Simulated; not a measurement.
**Single-point calculation, with input and output: LiMg**

The run: single-point calculation of LiMg (Cmmm, 2 atoms in the cell). Method and program: DFT LDA, scalar-relativistic, plane waves, PAW, no spin polarisation.

The structure derives from a Materials Project entry. It belongs to a series of runs on one base structure; here: strain -0.080 along x and y, +0.000 along z, atoms carried along.

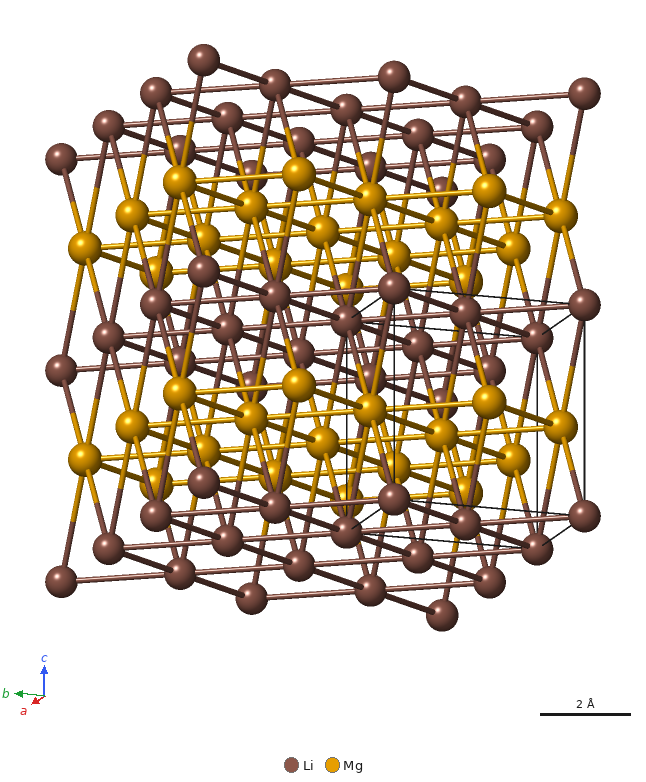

Fig. 1: The input geometry (ball-and-stick view of the cell 2 times as large as that of the calculation, set on its symmetry axes, repeated 3 × 2 × 2, seen at an oblique angle).

**Input file**
```yaml
crystal:
  lattice:
    - [1.586648652, -2.2649926292, 0.0]
    - [1.586648652, 2.2649926292, 0.0]
    - [0.0, 0.0, 4.8884131]
  atoms:
    - { symbol: Li, position: [0.0, 0.0, 0.0] }
    - { symbol: Mg, position: [0.5, 0.5, 0.5] }
basis:
  ecutwfc: 420
kpoints:
  mp_grid: { grid: [16, 16, 10] }
hamiltonian:
  xc: lda
scf:
  occupations: { method: gaussian, width: 0.15 }
output:
  forces: true
  stress: true
  eigenvalues: true
```

Hardware: 1 thread of an Arm (aarch64) CPU, shared host.

**Output**
```
Engine: dft, aarch64-unknown-linux-gnu
Pseudopotentials: kind: paw
Pseudopotential: Li, paw, valence charge 3, recommended cutoff 420 eV (normal), Li.paw
Pseudopotential: Mg, paw, valence charge 10, recommended cutoff 420 eV (normal), Mg.paw
Functional definition: SPW92
  exchange = slater_x
  correlation = pw_c
Crystal: 2 atoms, lattice volume = 35.135 Å³
Basis set: ecut = 420 eV, 683 PW (Γ)
Bands: 11, of which v1, the nominal top of the filled ones, is band 7 counted from 1 (6 counted from 0)
Symmetry: 8 space group operations
Space group: Cmmm (ITA 65), of the structure as read, at distance tolerance 3.3e-5 Å
k-points: 438 of 2560
Non-local potential: Li, projectors of the file, l = 0: 3, l = 1: 2, l = 2: 1
Non-local potential: Mg, projectors of the file, l = 0: 3, l = 1: 2, l = 2: 1
PAW form: soft (Blöchl's): semilocal exchange-correlation on the pseudo side does not see the compensation charge
PAW frozen core: Mg, regenerated for the run's functional, and the local potential with it (the file was generated under x = pbe(κ = 0.804, μ = 0.2195149727645171), c = pbe(β = 0.06672455060314922))
PAW one-centre angular grid: Li, 110 points (default); XC on 64 Gauss nodes
PAW one-centre angular grid: Mg, 110 points (default); XC on 64 Gauss nodes
Initial density: superposition of atomic densities (neutral atoms: chi_scale 0, normalization atom), corrected by the library's trained network
Initial wavefunctions: pseudopotential atomic-orbital guess
Functional: x = slater, c = lda
SCF iter   1: F=—  HF=-2103.245654 eV  |F-HF|=—  |Δ(HF+E_count)|=         —  Δρ=6.50e-3  dr2=5.15e-3  ethr=1.77e-3  ⟨swp⟩=5.0  Hψ=29606  notcnv=0
preconditioner: auto → none  [metal: Δε(μ)=0.022 eV  Ē_g=8.190 eV  σ=0.150 eV  W_gap=0.08  n_scr=2 (ndim 8)  ℏωp=10.9 eV  f_vac=0.000  D(μ)=0.63/eV (n_scr^D=2)  sad-step TF]
SCF iter   2: F=—  HF=-2103.237482 eV  |F-HF|=—  |Δ(HF+E_count)|=   8.17e-3  Δρ=2.67e-3  dr2=1.21e-3  ethr=3.96e-5  ⟨swp⟩=2.0  Hψ=10618  notcnv=0
SCF iter   3: F=—  HF=-2103.236403 eV  |F-HF|=—  |Δ(HF+E_count)|=   1.08e-3  Δρ=4.37e-4  dr2=8.01e-5  ethr=9.28e-6  ⟨swp⟩=2.1  Hψ=7131  notcnv=0
SCF iter   4: F=—  HF=-2103.236409 eV  |F-HF|=—  |Δ(HF+E_count)|=   6.14e-6  Δρ=1.48e-4  dr2=3.36e-5  ethr=6.16e-7  ⟨swp⟩=1.5  Hψ=4979  notcnv=0
SCF iter   5: F=—  HF=-2103.236399 eV  |F-HF|=—  |Δ(HF+E_count)|=   9.83e-6  Δρ=2.89e-5  dr2=2.56e-7  ethr=2.58e-7  ⟨swp⟩=1.5  Hψ=4946  notcnv=0
SCF iter   6: F=-2103.236400 eV  HF=-2103.236400 eV  |F-HF|=7.08e-10  |Δ(HF+E_count)|=   1.98e-8  Δρ=2.02e-6  dr2=1.27e-9  ethr=7.69e-10  ⟨swp⟩=5.5  Hψ=20426  notcnv=0
SCF 1 converged in 6 iterations: F = -2103.236400 eV  dr2 = 1.27e-9
  greatest PAW one-centre occupation: 1.000 electrons in one spin orbital (limit 2), on the Mg atom at site 1 (counted from 0), in its partial waves of l = 1
```

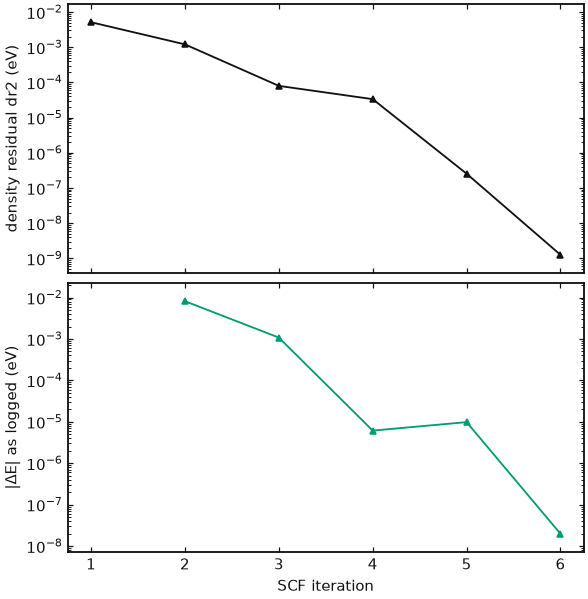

Fig. 2: Convergence of the self-consistent field: density residual dr2 and size of the energy change against the SCF iteration. The residual falls at every step.

```
SCF converged after 6 iterations
Free energy (F): -2103.236400 eV
Harris-Foulkes:  -2103.236400 eV  (|F-HF|=7.08e-10)
Internal energy: -2103.229311 eV  (E = F + TS)
E sigma→0 (E₀):  -2103.232855 eV
Entropy (-TS):   -0.007088 eV (-3.544 meV/atom)
Fermi energy:    4.468820 eV
--- Per-component energies (eV) ---
  E_band       = -443.136271
  E_kinetic    = 98.423447
  E_local      = -1871.849483  (includes V_loc(G=0)·N_el)
  E_nonlocal   = 63.737653
  E_hartree    = 678.391681
  E_xc         = -39.256455
  E_vxc        = -51.074309  (∫ρ·V_xc dr)
  E_paw        = -289.356140  (= ΣΔE_a)
  E_vpaw       = -39.157184  (= ΣTr[D̂ρ^β])
  E_aug_tail   = 0.000014  (compensation charges beyond the density's cutoff)
  E_ewald      = -743.470508
  E_core_change = 0.150479  (= ΣΔE_core)
  E_smearing   = -0.007088  (= −TS)
  E_closure    = -0.000000  (closes the sum)
  Σ components = -2103.236400   (vs F -2103.236400, Δ=0.00e0)
--- Forces (eV/Å), atoms counted from 1 ---
  atom   1  Li     0.00000000     0.00000000     0.00000000
  atom   2  Mg    -0.00000000     0.00000000     0.00000000
  max |Σ_I F_I| component: 1.26e-29 eV/Å
--- Stress (GPa, compression-positive) ---
        5.408620      -0.000000       0.000000
       -0.000000       9.001692       0.000000
        0.000000       0.000000      -0.348829
  P = ⅓ Tr σ = 4.6872 GPa (46.872 kbar)
--- Band table (eV; the first three rows and the last of 438) ---
  k-point 0: bands = ["-70.4419", "-40.6981", "-37.8570", "-37.8320", "-37.8248", "-1.7807", "3.2683", "5.6505", "16.6810", "17.0316", "18.1883"]
  k-point 1: bands = ["-70.4419", "-40.6981", "-37.8570", "-37.8320", "-37.8248", "-1.7483", "2.9524", "6.0909", "16.7082", "17.0656", "18.2409"]
  k-point 2: bands = ["-70.4419", "-40.6981", "-37.8570", "-37.8320", "-37.8248", "-1.6570", "2.3558", "7.0634", "16.6931", "16.7831", "17.1623"]
  k-point 437: bands = ["-70.4269", "-40.6572", "-37.9269", "-37.8735", "-37.8407", "5.1531", "5.7646", "6.1095", "8.5738", "12.0082", "12.4447"]
```

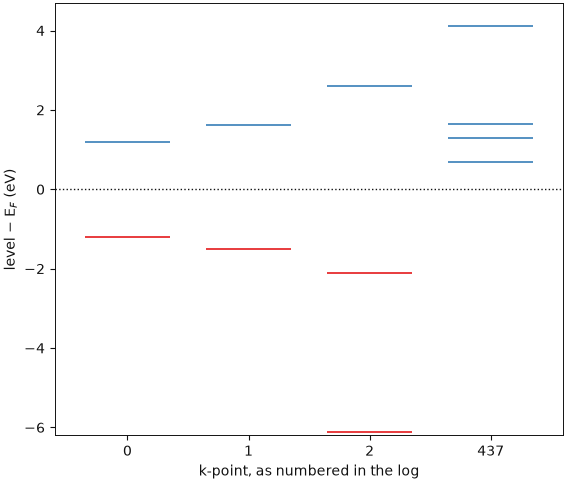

Fig. 3: Kohn–Sham levels near the Fermi level (dotted) at the few k-points that the log prints; levels within 0.02 eV of each other stand side by side. The system is metallic on the full mesh.

**Key numbers**

| quantity | value |
| --- | --- |
| outcome | converged |
| space group (tolerance 0.01 Å) | Cmmm (65) |
| electrons treated | 13 |
| free energy | −2103.2364 eV |
| Fermi energy | 4.469 eV |
| gap on the k-point mesh | none (metallic) |
| pressure | 4.69 GPa |
| largest force (length of the vector) | under 0.001 eV/Å |
| wall time | 6.9 s |
| peak memory | 0.41 GiB |
